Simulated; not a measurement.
# Reflection and absorption of Ag₂S

Ag₂S alpha (Ag₂S) in the monoclinic space group P2₁/c, a = 4.267 Å, b = 7.096 Å, c = 7.816 Å and β = 109.9°. The response was computed with PBEsol, from independent transitions between the bands, on a mesh of 6 × 4 × 4 k-points with the bands interpolated in between, with Gaussian lines of 0.17 eV full width. The curves follow from the dielectric function for the field along y.

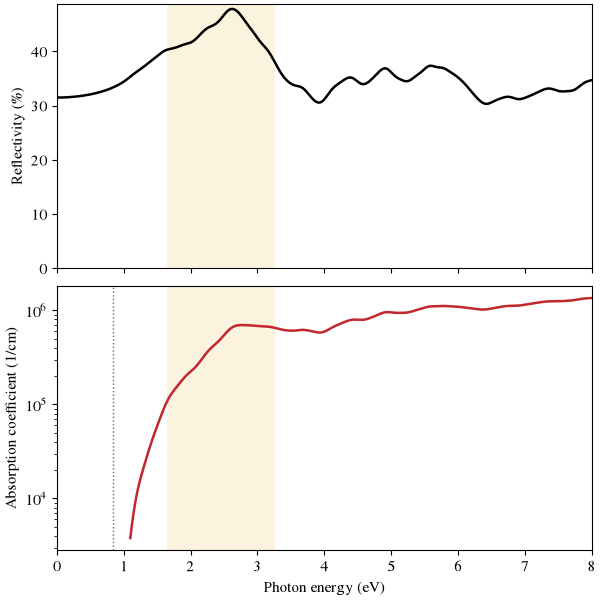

At normal incidence a surface in air reflects 31.5 % of light far below the gap, as long as the ions hold still. In the range shown reflectivity peaks at 2.6 eV with 48 %. The dotted line marks the smallest vertical gap, 0.84 eV. The absorption curve is drawn from 1.1 eV on, since nearer the gap the width of the lines shapes it. At 2.0 eV the coefficient is 220000 per cm, so the intensity falls to 1/e within 44.9 nm. Visible light is shaded.

The attraction between electron and hole is left out; it would move strength to lower energies. Local fields are left out too. The gap of PBEsol is as a rule too small: direct transitions that show just above it here may need more energy in the real crystal.

Measured cost: 96 s on 4 threads of AMD EPYC 9R45 (Zen 5), shared host (SCF, optical response and bands, PBEsol, Ag2S, 12 atoms, k-mesh 5×3×3, cutoff 420 eV, dense mesh 6×4×4).
